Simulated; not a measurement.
# RbBiO3 (Pm-3m): convergence test of the k-point mesh

How fine a k-point mesh does RbBiO3 (Pm-3m) need? Wanted for RbBiO3 (Pm-3m): a convergence test of the k-point mesh.

Program: an electronic-structure code through its Python package. Level of theory: DFT PBEsol, plane waves, PAW. These are calculated values, not measurements.

## Step 1: The system

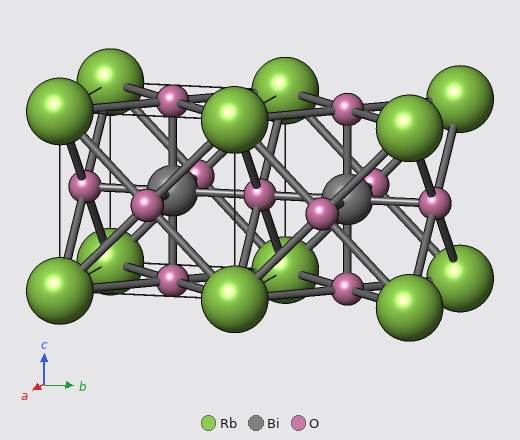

The starting structure, viewed slightly off an axis; rubidium green, bismuth grey, oxygen pink. 1×2×1 cells are drawn. Atoms on cell faces are repeated.

No structure file is read: the coordinates are typed or built in the script.

## Step 2: The code

Contents of run_kconv.py:

```python
# -*- coding: utf-8 -*-
"""k-point test for RbBiO3."""

import dft as az
import matplotlib.pyplot as plt
import numpy as np

vectors = np.array([
    [4.259822, 0.0, 0.0],
    [0.0, 4.259822, 0.0],
    [0.0, 0.0, 4.259822],
])
structure = (
    az.Lattice.of(vectors)
    .atom("Rb", (0.0, 0.0, 0.0))
    .atom("Bi", (0.5, 0.5, 0.5))
    .atom("O", (0.5, 0.5, 0.0))
    .atom("O", (0.5, 0.0, 0.5))
    .atom("O", (0.0, 0.5, 0.5))
)

calc = structure.calculation()
calc = calc.occupations("fixed")
calc = calc.functional("PBEsol").forces()
calc = calc.stress()

rows = []
for value in [0.9, 0.7, 0.55, 0.45, 0.35]:
    r = calc.kpoints(spacing=value).run().report
    rows.append((value, r["free_energy_ev"] / len(r["lattice"]["sites"]), r["n_iterations"], sum(r["stress_gpa"][i][i] for i in range(3)) / 3, max(abs(f) for row in r["forces_ev_ang"] for f in row), r["n_kpoints"]))

print("spacing (1/A)   F/atom (eV)    iterations       P (GPa)  max component (eV/A)      k-points")
for row in rows:
    print(f"{str(row[0]):>12s}  {row[1]:12.5f}  {row[2]:12d}  {row[3]:12.3f}  {row[4]:20.4f}  {row[5]:12d}")

# the last row is the reference
for row in rows[:-1]:
    shift = 1000 * (row[1] - rows[-1][1])
    print(f"{row[0]}: {shift:+.2f} meV/atom" + ("  (within 2 meV)" if abs(shift) < 2 else ""))
plt.figure(figsize=(4.5, 3))
plt.plot([str(row[0]) for row in rows], [1000 * (row[1] - rows[-1][1]) for row in rows], "o-")
plt.xlabel("spacing (1/A)")
plt.ylabel("F - F(last) (meV/atom)")
plt.tight_layout()
plt.savefig("kconv.png", dpi=100)
```

## Step 3: Running it

The run is started by

```sh
> python run_kconv.py
```

The program printed:

```text
DeckWarning: basis.ecutwfc = 420 eV, auto-derived from the records' recommended cutoffs: set by Rb (normal level)
RunWarning: iter 1: σ=0 fill of 21 bands saw a band overlap (occupied 7.6324 eV > unoccupied 6.8833 eV) — on an unconverged iterate often a transient of an unconverged empty band; one that stands at the close is told there (band_overlap_at_count); if the run fails to converge, the spectrum is likely genuinely metallic at σ=0 — use a smearing of finite width or the tetrahedron method (which not [...]
RunWarning: a fill by count may have filled part of one level: at k-index 0 the highest filled band, 6.712890 eV, and the lowest empty band, 6.712890 eV, stand 1.155e-14 eV apart, within the solve's uncertainty, 3.162e-4 eV. If they are one level, whatever splits it, however little, can move the result. A smearing (`scf.occupations.method` with a `width`) well over the split that the run's [...]
RunWarning: the bands overlap at the fill by count (21 filled at each k-point of a channel): the highest filled level, 7.445399 eV at k-index 3, stands 0.7325 eV over the lowest empty one, 6.712890 eV at k-index 0, so that a fill of the lowest levels lies lower and no gap is reported. A metal, or a carrier in a host's bands, wants a smearing of finite width or the tetrahedron method [...]
spacing (1/A)   F/atom (eV)    iterations       P (GPa)  max component (eV/A)      k-points
         0.9   -3427.91878             6        -1.314                0.0000             4
         0.7   -3427.85780             6        -2.297                0.0000             4
        0.55   -3427.85780             6        -2.297                0.0000             4
        0.45   -3427.85932             6        -1.743                0.0000            10
        0.35   -3427.86057             6        -1.573                0.0000            10
0.9: -58.21 meV/atom
0.7: +2.77 meV/atom
0.55: +2.77 meV/atom
0.45: +1.25 meV/atom  (within 2 meV)
```

(Warnings from the package without file and line, shortened, repeats left out.)

It took 8.1 s on 1 thread of Arm Neoverse V1, shared host; peak memory 0.43 GiB.

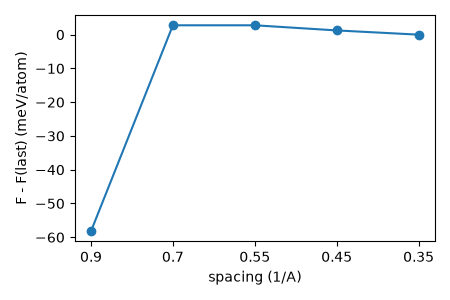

The script's own figure, kconv.png.

## Step 4: What each run gave

From the records of these 5 runs:

```tsv
run	k spacing	energy from run 5 (meV/atom)	pressure (GPa)	SCF cycles	CPU time (s)
1	0.9	-58.21	-1.31	6	1
2	0.7	2.77	-2.30	6	0.83
3	0.55	2.77	-2.30	6	0.81
4	0.45	1.25	-1.74	6	1.6
5	0.35	0.00	-1.57	6	1.5
```

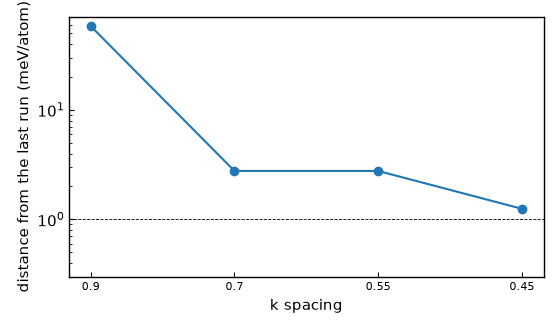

How far each run lies from the last one; the dashed line marks 1 meV/atom.

## Step 5: Outcome

| quantity | value |
| --- | --- |
| runs compared | 5 |
| last run but one, from the last | +1.25 meV/atom |
| within 5 meV/atom of the last run from | 0.7 |

**Reading.** Runs 1, 2, 3, 4, 5: each has settings that are off on purpose, so what rests on them isn't a property of the system. From k spacing 0.7 on it stays within 5 meV/atom of the last run, but not within 1. The error takes both signs: k-point sampling isn't variational. Caveats:
- The input holds a mistake (fixed occupations, though the bands overlap at this level of theory), so what it prints is no property of RbBiO3.
- Spin-orbit coupling, which matters for elements this heavy, is left out.
- This cell is a computed structure, which may not be the phase found in nature.
- Shifts are counted from the finest mesh, which is itself no proven limit.
